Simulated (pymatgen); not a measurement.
# PNH₃F₅: X-ray and neutron lines compared

PNH₃F₅ in the monoclinic space group P2₁/c, a = 4.867 Å, b = 9.399 Å, c = 9.837 Å and β = 118.3° (computed by DFT). Both patterns were computed from this one structure by kinematic theory, for X-rays of 0.7293 Å and neutrons of 1.909 Å (nuclear scattering alone). The axis Q = 4π sin θ/λ doesn’t depend on the wavelength, so lines of the same planes stand at the same place.

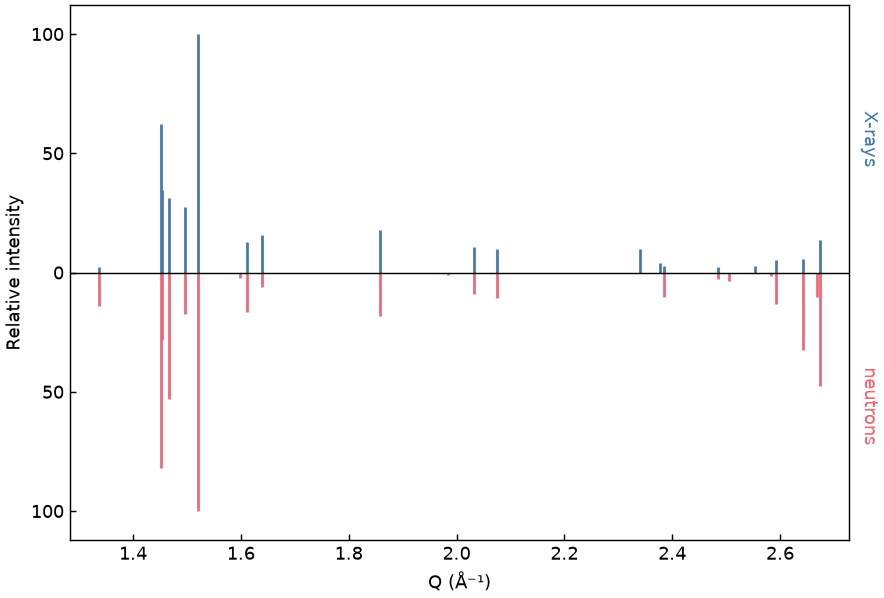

(021), at d = 4.131 Å, is the strongest line with both in the range shown. (040) goes from 14 % with X-rays to 48 % with neutrons. X-rays scatter from electrons, so P with 15 of them outweighs H with 1, and the atoms' scattering falls off towards high Q. Neutrons scatter from nuclei, without such a fall-off, and with scattering lengths that have nothing to do with the number of electrons: 5.1 fm for P, 5.7 fm for F, 9.4 fm for N and −3.7 fm for H. The negative sign of H means a phase opposite to that of the other nuclei. The X-ray pattern was computed with B factors of 0.8 to 1.1 Å², the neutron pattern with the atoms at rest. Both patterns are scaled to their strongest line in the range shown; lines under about 2 % are missing. The run says nothing on whether this crystal structure is the stable one.

Measured cost of the runs behind these results (pymatgen, PH3NF5), all on 1 thread of Arm Neoverse V2, shared host:

| run | wall time |
| --- | --- |
| X-ray powder pattern | 1.2 s |
| neutron powder pattern | 1.2 s |
